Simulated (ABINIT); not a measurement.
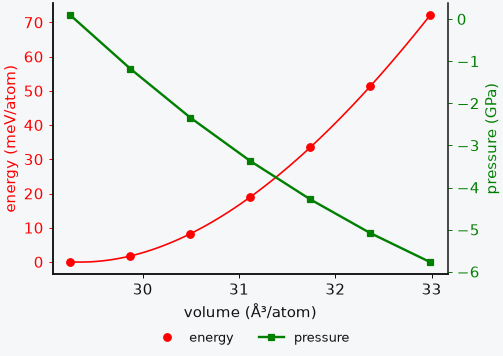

The figure shows the energy and pressure against volume for Bi, space group Im-3m (No. 229).

Structure:
```
Bi
1.0
    -1.98143    1.98143    1.98143
     1.98143   -1.98143    1.98143
     1.98143    1.98143   -1.98143
Bi
1
Direct
  0.00000 0.00000 0.00000
```

How it was computed, with ABINIT 10.8.3: plane-wave DFT, no spin polarisation; energies at scaled volumes of the given cell, shape and fractions fixed, counted from the fit's minimum, third-order Birch-Murnaghan fit. Level: LDA.

```csv
setting,value
k mesh,9×9×9
occupations,Fermi–Dirac
smearing width,0.05 eV
potentials,HGH LDA
wave cutoff,435.4 eV
```

Question: Give the fitted equation-of-state parameters.

Answer: A third-order Birch–Murnaghan fit gives V0 = 29.35 Å³/atom, B0 = 64.2 GPa and B′ = 4.7.

Question: What does the pressure do across the range?

Answer: It falls from 0.09 GPa at volume 29.25 Å³/atom to −5.77 GPa at 32.98 Å³/atom.

Keep in mind: the fit and the printed pressures don't fully agree, or the minimum lies near the end of the range; pressures at fixed basis lie under the slope of the energies; spin-orbit coupling left out, heavy elements.

Run time: the LDA equation of state behind this needed 20 s on one thread of Intel Xeon at 2.7 GHz. Launch command: `abinit run.abi > log 2>&1`. The host was shared with other jobs.
